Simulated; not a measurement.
# PbO: lattice vibrations and screening, part 2 of 4

Aim: for PbO, relax the cell, relax to small forces and stress and compute the phonons at Γ and, if it has a gap, its response to an electric field.

DFT PBE, scalar-relativistic, plane waves, PAW. The steps go on from the part before.

## Step 4: The relaxation

Input file input.yaml:

```yaml
crystal:
  lattice:
    - [6.2443642682, 0.0, 0.0]
    - [0.0, 5.7471197762, 0.0]
    - [0.0, 0.0, 4.8079117898]
  atoms:
    - { symbol: Pb, position: [0.2173666095, -0.018837198, 0.25] }
    - { symbol: Pb, position: [0.7826333905, 1.018837198, 0.75] }
    - { symbol: Pb, position: [0.2173666095, 0.518837198, 0.75] }
    - { symbol: Pb, position: [0.7826333905, 0.481162802, 0.25] }
    - { symbol: O, position: [0.8709073468, 0.0950718632, 0.25] }
    - { symbol: O, position: [0.1290926532, 0.9049281368, 0.75] }
    - { symbol: O, position: [0.8709073468, 0.4049281368, 0.75] }
    - { symbol: O, position: [0.1290926532, 0.5950718632, 0.25] }
basis:
  ecutwfc: 420
kpoints:
  mp_grid: { grid: [2, 2, 4] }
hamiltonian:
  xc: pbe
scf:
  occupations: { method: gaussian, width: 0.02 }
output:
  forces: true
  stress: true
  eigenvalues: true
relax:
  adjacent_minimum: "off"
  f_tol: 0.005
  max_steps: 80
  cell: { stress_tol: 0.05 }
```

Command:

```console
dft run input.yaml --threads 2 --pin off --max-ram 5120MiB --backend cpu --events-out ev --progress --plain --runs-dir out
```

The log of the run:

```text
Warning: RAYON_NUM_THREADS=2 ignored (pool sized by the plan → 2); use --threads N
Engine: dft, x86_64-unknown-linux-gnu
Pseudopotentials: kind: paw
Pseudopotential: Pb, paw, valence charge 14, recommended cutoff 420 eV (normal), Pb.paw
Pseudopotential: O, paw, valence charge 6, recommended cutoff 420 eV (normal), O.paw
Functional definition: PBE
  parameter kappa = 0.804
  parameter beta = 0.06672455060314922
  exchange = pbe_x(kappa = kappa, mu = beta*pi^2/3)
  correlation = pbe_c(beta = beta)
Crystal: 8 atoms, lattice volume = 172.542 Å³
Basis set: ecut = 420 eV, 3371 PW (Γ), exchange–correlation on 90×80×72 points (8 copies of the dense FFT grid, shifted against one another)
Bands: 48, of which v1, the nominal top of the filled ones, is band 40 counted from 1 (39 counted from 0)
Symmetry: 8 space group operations
Space group: Pbcm (ITA 57), of the structure as read, at distance tolerance 5.6e-5 Å
k-points: 12 of 16
Non-local potential: Pb, projectors of the file, l = 0: 2, l = 1: 2, l = 2: 2, l = 3: 2
Non-local potential: O, projectors of the file, l = 0: 2, l = 1: 2, l = 2: 1
PAW form: soft (Blöchl's): semilocal exchange-correlation on the pseudo side does not see the compensation charge
PAW one-centre angular grid: Pb, 590 points (default); XC on 64 Gauss nodes
PAW one-centre angular grid: O, 110 points (default); XC on 64 Gauss nodes
Initial density: superposition of atomic densities (neutral atoms: chi_scale 0, normalization atom), corrected by the library's trained network
Initial wavefunctions: pseudopotential atomic-orbital guess
Functional: x = pbe(κ = 0.804, μ = 0.2195149727645171), c = pbe(β = 0.06672455060314922)
SCF iter   1: F=—  HF=-49894.141504 eV  |F-HF|=—  |Δ(HF+E_count)|=         —  Δρ=1.68e-3  dr2=4.14e-3  ethr=1.77e-3  ⟨swp⟩=7.3  Hψ=2464  notcnv=0
preconditioner: auto → Resta (q_TF=auto, 2.400 Å⁻¹)  ε∞=3.8  [insulator: Δε(μ)=2.478 eV  Ē_g=15.085 eV  σ=0.020 eV  W_gap=1.00  n_scr=38 (ndim 8)  ℏωp=25.3 eV  f_vac=0.081  D(μ)=0.00/eV (n_scr^D=0)  ε∞_Penn≈3.8]
SCF iter   2: F=—  HF=-49894.144144 eV  |F-HF|=—  |Δ(HF+E_count)|=   2.64e-3  Δρ=9.26e-4  dr2=1.01e-3  ethr=5.17e-6  ⟨swp⟩=2.5  Hψ=1238  notcnv=0  defer=34
SCF iter   3: F=—  HF=-49894.144752 eV  |F-HF|=—  |Δ(HF+E_count)|=   6.08e-4  Δρ=4.63e-4  dr2=3.49e-4  ethr=1.26e-6  ⟨swp⟩=2.5  Hψ=1076  notcnv=0  defer=34
SCF iter   4: F=—  HF=-49894.144779 eV  |F-HF|=—  |Δ(HF+E_count)|=   2.70e-5  Δρ=1.63e-4  dr2=5.87e-5  ethr=4.37e-7  ⟨swp⟩=2.0  Hψ=756  notcnv=0  defer=34
SCF iter   5: F=—  HF=-49894.144760 eV  |F-HF|=—  |Δ(HF+E_count)|=   1.90e-5  Δρ=3.91e-5  dr2=3.47e-6  ethr=7.34e-8  ⟨swp⟩=2.0  Hψ=704  notcnv=0  defer=34
SCF iter   6: F=—  HF=-49894.144764 eV  |F-HF|=—  |Δ(HF+E_count)|=   3.91e-6  Δρ=1.17e-5  dr2=3.27e-7  ethr=4.34e-9  ⟨swp⟩=2.0  Hψ=734  notcnv=0  defer=34
SCF iter   7: F=-49894.144764 eV  HF=-49894.144764 eV  |F-HF|=1.54e-8  |Δ(HF+E_count)|=   5.05e-7  Δρ=2.34e-6  dr2=1.76e-8  ethr=1.25e-10  ⟨swp⟩=10.5  Hψ=2837  notcnv=0
SCF 1 converged in 7 iterations: F = -49894.144764 eV  dr2 = 1.76e-8
relax step   1: F+E_penalty+E_count = -49894.14476425 eV  Δ(F+E_penalty+E_count) = +0.000e0 eV  max|allowed force component| = 6.924e-2 eV/Å  Δτ_max = 0.0000 Å  P = +0.152 GPa  Ω = 172.542 Å³  (7 SCF iters, dr2 threshold 1.00e-7 eV, accepted)
Crystal: 8 atoms, lattice volume = 176.542 Å³
Basis set: ecut = 420 eV, 3455 PW (Γ), exchange–correlation on 90×80×72 points (8 copies of the dense FFT grid, shifted against one another)
Initial density: handed on by an earlier stage of this run
Initial wavefunctions: those handed on with the density
iter 1 solved again at ethr=9.41e-6 eV; its pass at ethr=3.10e-3 eV (dr2=7.53e-3 eV) is discarded
SCF iter   1: F=—  HF=-49894.146465 eV  |F-HF|=—  |Δ(HF+E_count)|=         —  Δρ=2.42e-3  dr2=7.74e-3  ethr=9.41e-6  ⟨swp⟩=3.0  Hψ=3159  notcnv=0
preconditioner: auto → Resta (q_TF=auto, 2.391 Å⁻¹)  ε∞=3.7  [insulator: Δε(μ)=2.457 eV  Ē_g=15.081 eV  σ=0.020 eV  W_gap=1.00  n_scr=42 (ndim 8)  ℏωp=25.0 eV  f_vac=0.106  D(μ)=0.00/eV (n_scr^D=0)  ε∞_Penn≈3.7]
SCF iter   2: F=—  HF=-49894.145533 eV  |F-HF|=—  |Δ(HF+E_count)|=   9.32e-4  Δρ=1.23e-3  dr2=1.94e-3  ethr=9.41e-6  ⟨swp⟩=3.1  Hψ=1087  notcnv=0
SCF iter   3: F=—  HF=-49894.145629 eV  |F-HF|=—  |Δ(HF+E_count)|=   9.56e-5  Δρ=7.28e-4  dr2=8.28e-4  ethr=2.43e-6  ⟨swp⟩=2.2  Hψ=840  notcnv=0
SCF iter   4: F=—  HF=-49894.145522 eV  |F-HF|=—  |Δ(HF+E_count)|=   1.07e-4  Δρ=1.57e-4  dr2=5.48e-5  ethr=1.04e-6  ⟨swp⟩=2.0  Hψ=733  notcnv=0
SCF iter   5: F=—  HF=-49894.145590 eV  |F-HF|=—  |Δ(HF+E_count)|=   6.85e-5  Δρ=4.21e-5  dr2=3.61e-6  ethr=6.85e-8  ⟨swp⟩=2.0  Hψ=758  notcnv=0
SCF iter   6: F=-49894.145595 eV  HF=-49894.145595 eV  |F-HF|=1.94e-7  |Δ(HF+E_count)|=   4.73e-6  Δρ=7.63e-6  dr2=1.15e-7  ethr=3.75e-10  ⟨swp⟩=5.8  Hψ=2839  notcnv=0
SCF 2 converged in 6 iterations: F = -49894.145595 eV  dr2 = 1.15e-7
relax step   2: F+E_penalty+E_count = -49894.14559536 eV  Δ(F+E_penalty+E_count) = -8.311e-4 eV  max|allowed force component| = 4.769e-2 eV/Å  Δτ_max = 0.0299 Å  P = -0.085 GPa  Ω = 176.542 Å³  energy of the carried Pulay correction = -7.169e-3 eV  (6 SCF iters, dr2 threshold 3.00e-7 eV, accepted)
Crystal: 8 atoms, lattice volume = 178.325 Å³
Basis set: ecut = 420 eV, 3499 PW (Γ), exchange–correlation on 90×80×72 points (8 copies of the dense FFT grid, shifted against one another)
iter 1 solved again at ethr=6.71e-6 eV; its pass at ethr=3.10e-3 eV (dr2=5.37e-3 eV) is discarded
SCF iter   1: F=—  HF=-49894.143919 eV  |F-HF|=—  |Δ(HF+E_count)|=         —  Δρ=1.83e-3  dr2=5.47e-3  ethr=6.71e-6  ⟨swp⟩=2.8  Hψ=3414  notcnv=0
preconditioner: auto → Resta (q_TF=auto, 2.387 Å⁻¹)  ε∞=3.7  [insulator: Δε(μ)=2.500 eV  Ē_g=15.083 eV  σ=0.020 eV  W_gap=1.00  n_scr=42 (ndim 8)  ℏωp=24.9 eV  f_vac=0.121  D(μ)=0.00/eV (n_scr^D=0)  ε∞_Penn≈3.7]
SCF iter   2: F=—  HF=-49894.143014 eV  |F-HF|=—  |Δ(HF+E_count)|=   9.05e-4  Δρ=8.53e-4  dr2=1.02e-3  ethr=6.71e-6  ⟨swp⟩=3.0  Hψ=1133  notcnv=0
SCF iter   3: F=—  HF=-49894.142993 eV  |F-HF|=—  |Δ(HF+E_count)|=   2.12e-5  Δρ=5.59e-4  dr2=4.45e-4  ethr=1.27e-6  ⟨swp⟩=2.7  Hψ=972  notcnv=0
SCF iter   4: F=—  HF=-49894.142948 eV  |F-HF|=—  |Δ(HF+E_count)|=   4.49e-5  Δρ=1.31e-4  dr2=3.70e-5  ethr=5.56e-7  ⟨swp⟩=2.0  Hψ=717  notcnv=0
SCF iter   5: F=—  HF=-49894.142992 eV  |F-HF|=—  |Δ(HF+E_count)|=   4.39e-5  Δρ=2.72e-5  dr2=1.53e-6  ethr=4.63e-8  ⟨swp⟩=2.0  Hψ=763  notcnv=0
SCF iter   6: F=-49894.142994 eV  HF=-49894.142994 eV  |F-HF|=1.28e-7  |Δ(HF+E_count)|=   2.15e-6  Δρ=5.91e-6  dr2=7.50e-8  ethr=1.78e-10  ⟨swp⟩=6.0  Hψ=2847  notcnv=0
SCF 3 converged in 6 iterations: F = -49894.142994 eV  dr2 = 7.50e-8
relax step   3: F+E_penalty+E_count = -49894.14299430 eV  Δ(F+E_penalty+E_count) = +2.601e-3 eV  max|allowed force component| = 8.015e-2 eV/Å  Δτ_max = 0.0224 Å  P = +0.200 GPa  Ω = 178.325 Å³  energy of the carried Pulay correction = -1.031e-2 eV  (6 SCF iters, dr2 threshold 1.42e-7 eV, accepted)
[... from here on, the SCF cycles and remarks between the steps are left out ...]
relax step   4: F+E_penalty+E_count = -49894.14511989 eV  Δ(F+E_penalty+E_count) = -2.126e-3 eV  max|allowed force component| = 7.508e-3 eV/Å  Δτ_max = 0.0096 Å  P = -0.017 GPa  Ω = 177.748 Å³  energy of the carried Pulay correction = -9.299e-3 eV  (5 SCF iters, dr2 threshold 4.02e-7 eV, accepted)
relax step   5: F+E_penalty+E_count = -49894.14520098 eV  Δ(F+E_penalty+E_count) = -8.110e-5 eV  max|allowed force component| = 2.307e-3 eV/Å  Δτ_max = 0.0008 Å  P = +0.017 GPa  Ω = 177.729 Å³  energy of the carried Pulay correction = -9.266e-3 eV  (5 SCF iters, dr2 threshold 1.52e-8 eV, accepted)
relax step   6: F+E_penalty+E_count = -49894.15729066 eV  Δ(F+E_penalty+E_count) = -1.209e-2 eV  max|allowed force component| = 2.718e-3 eV/Å  Δτ_max = 0.0000 Å  P = +0.121 GPa  Ω = 177.729 Å³  stress off target by 1.73e-1 GPa  SCF on the basis re-selected at this cell (its energy is not comparable with the rows above)  (6 SCF iters)
relax step   7: F+E_penalty+E_count = -49894.15503100 eV  Δ(F+E_penalty+E_count) = +2.260e-3 eV  max|allowed force component| = 6.969e-3 eV/Å  Δτ_max = 0.0115 Å  P = +0.010 GPa  Ω = 179.632 Å³  energy of the carried Pulay correction = -3.424e-3 eV  (6 SCF iters, dr2 threshold 7.48e-8 eV, accepted)
relax step   8: F+E_penalty+E_count = -49894.15358058 eV  Δ(F+E_penalty+E_count) = +1.450e-3 eV  max|allowed force component| = 3.951e-3 eV/Å  Δτ_max = 0.0060 Å  P = +0.015 GPa  Ω = 180.472 Å³  energy of the carried Pulay correction = -4.996e-3 eV  (7 SCF iters, dr2 threshold 3.04e-9 eV, accepted)
relax step   9: F+E_penalty+E_count = -49894.15884248 eV  Δ(F+E_penalty+E_count) = -5.262e-3 eV  max|allowed force component| = 3.939e-3 eV/Å  Δτ_max = 0.0000 Å  P = +0.036 GPa  Ω = 180.472 Å³  stress off target by 6.15e-2 GPa  SCF on the basis re-selected at this cell (its energy is not comparable with the rows above)  (5 SCF iters)
relax step  10: F+E_penalty+E_count = -49894.15786309 eV  Δ(F+E_penalty+E_count) = +9.794e-4 eV  max|allowed force component| = 8.593e-4 eV/Å  Δτ_max = 0.0040 Å  P = +0.006 GPa  Ω = 181.104 Å³  energy of the carried Pulay correction = -1.107e-3 eV  (6 SCF iters, dr2 threshold 9.47e-9 eV, accepted)
iter 1 solved again at ethr=1.15e-7 eV; its pass at ethr=3.10e-3 eV (dr2=9.21e-5 eV) is discarded
SCF iter   1: F=—  HF=-49894.158969 eV  |F-HF|=—  |Δ(HF+E_count)|=         —  Δρ=4.66e-5  dr2=2.35e-7  ethr=1.15e-7  ⟨swp⟩=3.9  Hψ=4210  notcnv=0
preconditioner: auto → Resta (q_TF=auto, 2.381 Å⁻¹)  ε∞=3.7  [insulator: Δε(μ)=2.494 eV  Ē_g=15.036 eV  σ=0.020 eV  W_gap=1.00  n_scr=42 (ndim 8)  ℏωp=24.7 eV  f_vac=0.135  D(μ)=0.00/eV (n_scr^D=0)  ε∞_Penn≈3.7]
SCF iter   2: F=—  HF=-49894.159085 eV  |F-HF|=—  |Δ(HF+E_count)|=   1.16e-4  Δρ=2.32e-5  dr2=7.11e-8  ethr=2.94e-10  ⟨swp⟩=2.8  Hψ=1127  notcnv=0
SCF iter   3: F=—  HF=-49894.159108 eV  |F-HF|=—  |Δ(HF+E_count)|=   2.25e-5  Δρ=7.12e-6  dr2=2.26e-8  ethr=8.89e-11  ⟨swp⟩=2.0  Hψ=768  notcnv=0
SCF iter   4: F=—  HF=-49894.159109 eV  |F-HF|=—  |Δ(HF+E_count)|=   1.56e-6  Δρ=7.84e-7  dr2=7.88e-10  ethr=2.83e-11  ⟨swp⟩=2.0  Hψ=1056  notcnv=0
SCF iter   5: F=—  HF=-49894.159109 eV  |F-HF|=—  |Δ(HF+E_count)|=   1.35e-9  Δρ=2.65e-7  dr2=1.32e-10  ethr=1.00e-12  ⟨swp⟩=2.0  Hψ=789  notcnv=0
SCF iter   6: F=-49894.159109 eV  HF=-49894.159109 eV  |F-HF|=2.91e-11  |Δ(HF+E_count)|=  1.89e-10  Δρ=1.24e-7  dr2=2.21e-11  ethr=1.00e-12  ⟨swp⟩=4.9  Hψ=1874  notcnv=0
SCF 11 converged in 6 iterations: F = -49894.159109 eV  dr2 = 2.21e-11
relax step  11: F+E_penalty+E_count = -49894.15910941 eV  Δ(F+E_penalty+E_count) = -1.246e-3 eV  max|allowed force component| = 7.788e-4 eV/Å  Δτ_max = 0.0000 Å  P = +0.009 GPa  Ω = 181.104 Å³  stress off target by 2.05e-2 GPa  SCF on the basis re-selected at this cell (its energy is not comparable with the rows above)  (6 SCF iters)
basis re-selected at this cell: Δ(F+E_penalty+E_count) = -1.246e-3 eV, ΔP = +0.003 GPa vs the last step (what re-selecting the basis moved, of the pressure what is left beyond the Pulay correction that the steps carried, after the strain that the cell walked since its last selection, with what the two solves' SCF thresholds leave and, on support functions, any second-order correction that the steps lacked; it is no measure of the basis error at this ecutwfc). This SCF's stress stands 2.05e-2 GPa from its target on what of the cell is left free (relax.cell.stress_tol is 5.00e-2 GPa) and its largest allowed force component is 7.79e-4 eV/Å (relax.f_tol is 5.00e-3 eV/Å): within both
SCF converged after 6 iterations
Free energy (F): -49894.159109 eV
Harris-Foulkes:  -49894.159109 eV  (|F-HF|=2.91e-11)
Internal energy: -49894.159109 eV  (E = F + TS)
E sigma→0 (E₀):  -49894.159109 eV
Fermi energy:    7.603123 eV
--- Per-component energies (eV) ---
  E_band       = -330.924760
  E_kinetic    = 1848.581804
  E_local      = -7398.954882  (includes V_loc(G=0)·N_el)
  E_nonlocal   = 1595.285430
  E_hartree    = 3004.134850
  E_xc         = -1176.318443
  E_vxc        = -903.579939  (∫ρ·V_xc dr)
  E_paw        = -42254.149517  (= ΣΔE_a)
  E_vpaw       = -1480.536517  (= ΣTr[D̂ρ^β])
  E_aug_tail   = 0.009613  (compensation charges beyond the density's cutoff)
  E_ewald      = -5512.747964
  E_smearing   = -0.000000  (= −TS)
  E_closure    = 0.000000  (closes the sum)
  Σ components = -49894.159109   (vs F -49894.159109, Δ=0.00e0)
--- Forces (eV/Å), atoms counted from 1 ---
  atom   1  Pb    -0.00029132    -0.00040466     0.00000000
  atom   2  Pb     0.00029132     0.00040466    -0.00000000
  atom   3  Pb    -0.00029132     0.00040466     0.00000000
  atom   4  Pb     0.00029132    -0.00040466    -0.00000000
  atom   5  O      0.00077883     0.00035044     0.00000000
  atom   6  O     -0.00077883    -0.00035044    -0.00000000
  atom   7  O      0.00077883    -0.00035044    -0.00000000
  atom   8  O     -0.00077883     0.00035044     0.00000000
  max |Σ_I F_I| component: 1.08e-19 eV/Å
--- Stress (GPa, compression-positive) ---
        0.020516       0.000000      -0.000000
        0.000000       0.005057      -0.000000
       -0.000000      -0.000000       0.000856
  P = ⅓ Tr σ = 0.0088 GPa (0.088 kbar)
--- Band table (eV; the first three rows and the last of 12) ---
  k-point 0: bands = ["-11.0059", "-10.9875", "-10.8999", "-10.7989", "-9.1532", "-9.1205", "-9.1114", "-9.0929", "-9.0600", "-9.0471", "-9.0365", "-9.0079", "-8.9746", "-8.9672", "-8.9349", "-8.9263", "-8.9229", "-8.9139", "-8.9035", "-8.8901", "-8.8733", "-7.9127", "-7.9110", "-7.7738", "-0.5842", "-0.1537", "0.6167", "0.7083", "2.1760", "2.6624", "2.8584", "3.6949", "3.9320", "4.5882", "4.6138", "4.7385", "5.1599", "5.2911", "6.1945", "6.3564", "9.5109", "9.6110", "11.1022", "11.3669", "11.6929", "11.9936", "12.7789", "13.1986"]
  k-point 1: bands = ["-10.9340", "-10.8773", "-10.8554", "-10.7527", "-9.1238", "-9.1146", "-9.1080", "-9.0719", "-9.0434", "-9.0418", "-9.0388", "-9.0040", "-8.9782", "-8.9757", "-8.9525", "-8.9393", "-8.9256", "-8.9182", "-8.9180", "-8.9111", "-8.8398", "-8.0533", "-7.9598", "-7.9582", "-0.8729", "-0.6533", "0.1082", "0.3339", "2.8712", "2.9332", "3.4519", "4.3637", "4.3665", "4.3945", "4.7198", "4.8142", "5.1956", "5.8330", "5.8388", "6.3180", "9.6804", "10.0694", "10.7378", "11.2621", "11.3393", "11.5809", "12.1312", "12.4407"]
  k-point 2: bands = ["-10.8341", "-10.8341", "-10.7311", "-10.7311", "-9.1065", "-9.1065", "-9.0595", "-9.0595", "-9.0277", "-9.0277", "-9.0156", "-9.0156", "-8.9860", "-8.9860", "-8.9761", "-8.9761", "-8.9371", "-8.9371", "-8.9232", "-8.9232", "-8.5752", "-8.5752", "-8.0108", "-8.0108", "-1.0840", "-1.0840", "-0.0685", "-0.0685", "3.5209", "3.5209", "3.6251", "3.6251", "4.8037", "4.8037", "5.2271", "5.2271", "5.5684", "5.5684", "6.0849", "6.0849", "10.2818", "10.2818", "10.7267", "10.7267", "11.0337", "11.0337", "11.3202", "11.3202"]
  k-point 11: bands = ["-10.7674", "-10.7674", "-10.7674", "-10.7674", "-9.0873", "-9.0873", "-9.0873", "-9.0873", "-9.0397", "-9.0397", "-9.0397", "-9.0397", "-8.9464", "-8.9464", "-8.9464", "-8.9464", "-8.9185", "-8.9185", "-8.9185", "-8.9185", "-8.3571", "-8.3571", "-8.3571", "-8.3571", "-0.7326", "-0.7326", "-0.7326", "-0.7326", "4.2834", "4.2834", "4.2834", "4.2834", "4.9011", "4.9011", "4.9011", "4.9011", "5.8095", "5.8095", "5.8095", "5.8095", "8.8501", "8.8501", "8.8501", "8.8501", "12.7473", "12.7473", "12.7473", "12.7473"]
--- Relaxed structure (8 steps of the walk, 8 accepted, 3 SCFs on fresh bases) ---
  F+E_penalty+E_count = -49894.15910941 eV   max|allowed force component| = 7.788e-4 eV/Å   (the final SCF, on the basis selected at the relaxed cell)
  cell:  # Å, volume = 181.1036 Å³
    - [6.475410857275788, 0.0, 0.0]
    - [0.0, 5.841138588114688, 0.0]
    - [0.0, 0.0, 4.788090520261452]
  atoms:
    - { symbol: Pb, position: [0.20927981858386122, -0.022137645383420022, 0.25000000000000006] }
    - { symbol: Pb, position: [0.790720181416139, 1.02213764538342, 0.7500000000000001] }
    - { symbol: Pb, position: [0.20927981858386122, 0.5221376453834201, 0.7500000000000001] }
    - { symbol: Pb, position: [0.790720181416139, 0.47786235461658005, 0.25000000000000006] }
    - { symbol: O, position: [0.8786129486794771, 0.09815193141915315, 0.25000000000000006] }
    - { symbol: O, position: [0.12138705132052294, 0.901848068580847, 0.7500000000000001] }
    - { symbol: O, position: [0.8786129486794771, 0.4018480685808468, 0.7500000000000001] }
    - { symbol: O, position: [0.12138705132052294, 0.5981519314191533, 0.25000000000000006] }
```

Wall time 31 s (2 threads of Intel Xeon 6975P-C (Granite Rapids), shared host); peak memory 0.53 GiB.

The steps of the relaxation:

```
step  E - E(step 1) (eV/cell)  largest force component (eV/Å)  pressure (GPa)  volume (Å³)
   1                   0.0000                          0.0692            0.15       172.54
   2                  -0.0008                          0.0477           -0.08       176.54
   3                   0.0018                          0.0802            0.20       178.32
   4                  -0.0004                          0.0075           -0.02       177.75
   5                  -0.0004                          0.0023            0.02       177.73
   6                  -0.0125                          0.0027            0.12       177.73
   7                  -0.0103                          0.0070            0.01       179.63
   8                  -0.0088                          0.0040            0.01       180.47
   9                  -0.0141                          0.0039            0.04       180.47
  10                  -0.0131                          0.0009            0.01       181.10
  11                  -0.0143                          0.0008            0.01       181.10
```

Step 1 is the start. Steps 6, 9, 11 each repeat the geometry before them on a plane-wave basis chosen anew, so the energy can jump there without any move. The walk judges its steps with a correction for the finite basis (Pulay term) that this column leaves out, so accepted steps can climb here and lower ones be refused.

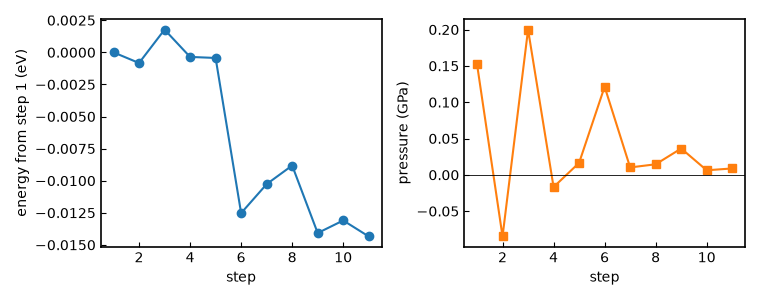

Energy and pressure along the relaxation.

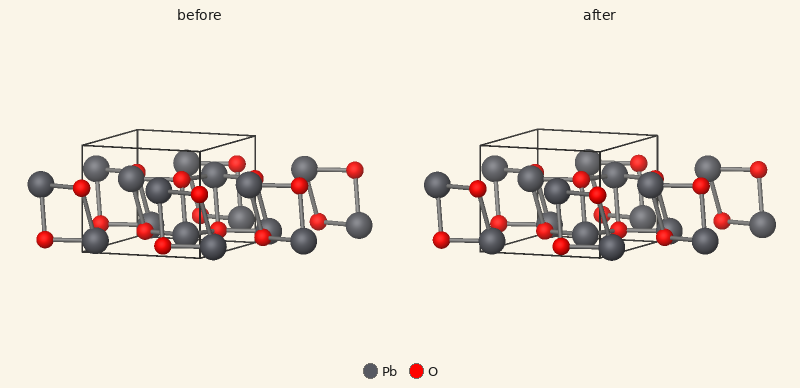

The structure before (left) and after (right) the relaxation, drawn at the same scale.

|  | before | after | change |
| --- | --- | --- | --- |
| a (Å) | 6.244 | 6.475 | +3.7 % |
| b (Å) | 5.747 | 5.841 | +1.6 % |
| c (Å) | 4.808 | 4.788 | -0.4 % |
| volume (Å³/atom) | 21.57 | 22.64 | +5.0 % |
| shortest distance (Å) | 2.260 | 2.254 | -0.3 % |
| space group (0.01 Å) | Pbcm | Pbcm | same |

The run keeps the 8 symmetry operations of the start, so it could not have lowered the symmetry.

(Part 2 of 4 ends here.)
